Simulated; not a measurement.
# Band gap of As2S3 (layers cut from the bulk crystal) from density functionals to GW, part 2 of 2

What gap does each level of theory give for As2S3 (layers cut from the bulk crystal), and in what time?

Density functionals, hybrids and G0W0, plane waves, PAW. Known limits of the many-body steps: finite bands, screening cutoff and k mesh; no spin-orbit coupling in G0W0; screening cutoff under 40 eV in some runs.

So far. Step 3 (PBE+SOC on the 2×4×1 mesh): Over mesh and listed points the gap is 2.030 eV, from k = (0.000, 0.250, 0.000) to k = Γ. The least direct gap found is 2.266 eV, at k = Γ. PBE+SOC against PBE: 2.030 − 2.034 = −0.004 eV, with the same mesh, set of files (read in its fully relativistic form for the spin-orbit run) and cutoff, and both edges at the same k points.

### 5. G0W0@PBE, 2×4×1 mesh, 1105 empty bands, screening to 50 eV, PAW set soft_1 files

G0W0 replaces the xc potential by a self-energy built once from the orbitals of the start. Levels are corrected in the window of bands that the input names, at points of the mesh.

This step: G0W0 on PBE, plane waves, PAW; PAW set soft_1.

Contents of input.yaml:

```yaml
crystal:
  lattice:
    - [11.3996510795, -0.0691306813, 0.0]
    - [0.0245400751, 4.2379591174, 0.0]
    - [0.0, 0.0, 28.5]
  atoms:
    - { symbol: S, position: [0.841108128, 0.4887021618, 0.4532245539] }
    - { symbol: S, position: [0.4079922108, 0.4887692093, 0.4531741895] }
    - { symbol: As, position: [0.9832958813, 0.1356161362, 0.4763488032] }
    - { symbol: As, position: [0.2657356558, 0.1356790648, 0.4763137362] }
    - { symbol: S, position: [0.624558124, 0.9506034279, 0.4891016343] }
    - { symbol: S, position: [0.124558124, 0.4506034279, 0.5108983657] }
    - { symbol: As, position: [0.7657356558, 0.6356790648, 0.5236862638] }
    - { symbol: As, position: [0.4832958813, 0.6356161362, 0.5236511968] }
    - { symbol: S, position: [0.9079922108, 0.9887692093, 0.5468258105] }
    - { symbol: S, position: [0.341108128, 0.9887021618, 0.5467754461] }
  periodic: [true, true, false]
kpoints:
  mp_grid: { grid: [2, 4, 1] }
hamiltonian:
  xc: pbe
  pseudopotentials: { kind: paw, paw: { folder: soft_1 } }
scf:
  occupations: { method: fixed }
  convergence: { dr2_threshold: 1.0e-10 }
gw:
  n_empty_bands: 1105
  ecut_chi: 50.0
  qp_bands: [v3, c3]
  qp_kpoints: band_edges
  screening: { model: contour_deformation }
```

Started as:

```
$ dft run input.yaml --threads 8 --pin off --max-ram 17510MiB --backend cpu --events-out ev --progress --plain --runs-dir out
```

Numbers of over 12 decimals in the logs are rounded to 6 here.

The program printed:

```text
[...]
Crystal: 10 atoms, lattice volume = 1376.919 Å³
Basis set: ecut = 420 eV, 26895 PW (Γ)
Bands: 58, of which v1, the nominal top of the filled ones, is band 48 counted from 1 (47 counted from 0)
Symmetry: 2 space group operations
[...]
k-points: 6 of 8 (time reversal used)
[...]
5    47     -5.8714   -17.7351     1.9991   -15.2215  0.7340    -6.3928    -6.3860  root *
     5    48     -5.8688   -17.7359     1.9979   -15.2240  0.7340    -6.3896    -6.3828  root *
     5    49     -2.8786   -10.0753    -3.3341   -14.4810  0.7556    -1.7749    -1.8071  root *
     5    50     -2.8773   -10.0757    -3.3343   -14.4817  0.7556    -1.7735    -1.8056  root *
     5    51     -2.4056    -8.4064    -3.4235   -12.8059  0.7499    -1.3973    -1.4296  root *
[key lines of the parts left out:]
SCF converged after 13 iterations
Free energy (F): -24838.183054 eV
Fermi energy:    -5.810982 eV
```

Wall time 17 min (8 threads of AMD EPYC 7B13 (Zen 3), shared host); peak memory 12 GiB; 2.1 h of CPU time.

Numbers from this step:

```
bands summed                                    : 1153
plane waves in the screening matrix             : 1117
G0W0 gap over the corrected points              : 3.424 eV
k of the valence top                            : 0, 0.25, 0
k of the conduction bottom                      : 0, 0, 0
starting gap on the mesh                        : 2.034 eV
Z at the valence top                            : 0.7346
Z at the conduction bottom                      : 0.7675
least direct G0W0 gap over the corrected points : 3.733 eV
```

Over all 6 irreducible mesh points the G0W0 gap is 3.424 eV, from k = (0.000, 0.250, 0.000) to k = Γ. The PBE gap of this run on the mesh is 2.034 eV. The two states that bound the G0W0 gap lie that far apart at the start, so the correction of the gap is 3.424 − 2.034 = +1.390 eV. The program's warnings for this run: eigensolver not converged.

### 6. Gap and time by level

Each gap is the least one over the points named; times are wall times on shared hosts, not benchmarks. A G0W0 time includes the run's own self-consistent start. Runs with listed points see these and the mesh alone, so an edge that moves elsewhere is missed. Rows marked * are further runs, not shown as steps, whose inputs differ from the G0W0 step on the same start in the columns given; solver thresholds can differ too.

| level | mesh | files, cutoff | bands summed, screening | points | gap (eV) | valence top | conduction bottom | least direct gap (eV) | time |
| --- | --- | --- | --- | --- | --- | --- | --- | --- | --- |
| PBE | 2×4×1 | soft_1 PAW, 420 eV | - | mesh and path | 2.034 | (0.000, 0.250, 0.000) | Γ | 2.272 | 24 s |
| PBE+SOC | 2×4×1 | soft_1 PAW, 420 eV | - | mesh and listed points | 2.030 | (0.000, 0.250, 0.000) | Γ | 2.266 | 73 s |
| HSE06 | 2×4×1 | soft_1 PAW, 420 eV | - | mesh and listed points | 2.943 | (0.000, 0.250, 0.000) | Γ | 3.200 | 3.7 min |
| G0W0@PBE* | 2×4×1 | soft_1 PAW, 420 eV | 511, 28 eV | all 6 irreducible mesh points | 3.355 | (0.000, 0.250, 0.000) | Γ | 3.672 | 5.3 min |
| G0W0@PBE | 2×4×1 | soft_1 PAW, 420 eV | 1153, 50 eV | all 6 irreducible mesh points | 3.424 | (0.000, 0.250, 0.000) | Γ | 3.733 | 17 min |

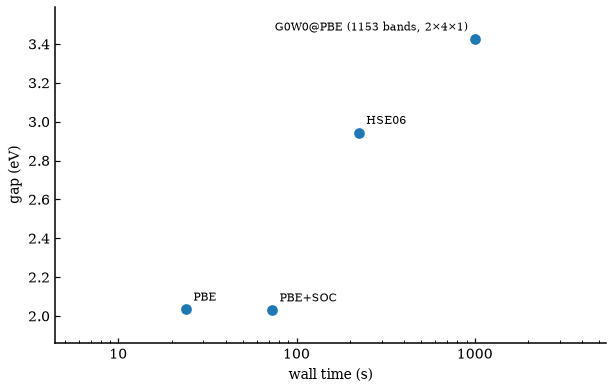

Gap against wall time for the runs shown as steps.

### 7. Outcome

| Property | Result |
| --- | --- |
| PBE, over mesh and path | 2.034 eV |
| PBE+SOC, over mesh and listed points | 2.030 eV |
| HSE06, over mesh and listed points | 2.943 eV |
| G0W0@PBE (1153 bands, 2×4×1), over all 6 irreducible mesh points | 3.424 eV |
| known limits | finite bands, screening cutoff and k mesh; no spin-orbit coupling in G0W0; screening cutoff under 40 eV in some runs |

What this shows: The rows run from 2.030 eV (PBE+SOC) to 3.424 eV (G0W0@PBE (1153 bands, 2×4×1)). They differ in bands and screening cutoff of G0W0 and the points over which the gap was sought as well as in level, so only pairs that share these are like for like. PBE+SOC against PBE: 2.030 − 2.034 = −0.004 eV, with the same mesh, set of files (read in its fully relativistic form for the spin-orbit run) and cutoff, and both edges at the same k points. The spin-orbit run sees mesh and listed points alone, so its gap is an upper bound: the coupling can move an edge off these points, the more so as this crystal has no centre of inversion, and the change over the zone, its sign included where it is small, is not known. HSE06 against PBE: 2.943 − 2.034 = +0.909 eV, with the same mesh, files and cutoff, and both edges at the same k points. G0W0@PBE (1153 bands, 2×4×1) moves the gap of its own start on the mesh by 3.424 − 2.034 = +1.390 eV, between the same two levels. Both edges that PBE shows over mesh and path lie at k points where levels were corrected. Levels at other points were not corrected, so a lower G0W0 gap elsewhere in the zone is not ruled out. What spin-orbit coupling does to the G0W0 levels was not computed, so no sum with the G0W0 gap is formed. For G0W0@PBE: from 511 bands and 28 eV to 1153 bands and 50 eV the gap moves by 3.424 − 3.355 = +0.069 eV; bands and screening cutoff rise together, so their parts are not told apart. Two runs can't test a law of convergence, so the limit is not known. For G0W0@PBE (1153 bands, 2×4×1): the program's warnings for this run: eigensolver not converged. The G0W0 runs are scalar-relativistic. No pair of G0W0 runs that differ in the mesh alone is shown (2×4×1 is a supercell whose nearest images lie 17 Å apart), so the error from the mesh is not known here. G0W0 is shown with one set of atomic data (soft_1 PAW), so the error from the files is not known here. A screening cutoff under 40 eV is crude: G0W0@PBE with 511 bands at 28 eV.

[Paths, hosts, dates, memory and timing lines, banners, echoed tables and standing remarks are left out of the program output.]

[Logs are printed without paths, hosts, clocks, repeated set-up lines and the standing remarks that a program may print on its own settings, such as how far it seeks lower states.]

[Runs of the session that timed out or met a known fault of the program may be left out.]

[Cells called generated may have been cut or substituted from an entry of the Crystallography Open Database or the Materials Project.]

[Hosts, paths, dates, database ids (printed as entryN), source tags and the programs' standing remarks are cut or masked in the printed files.]
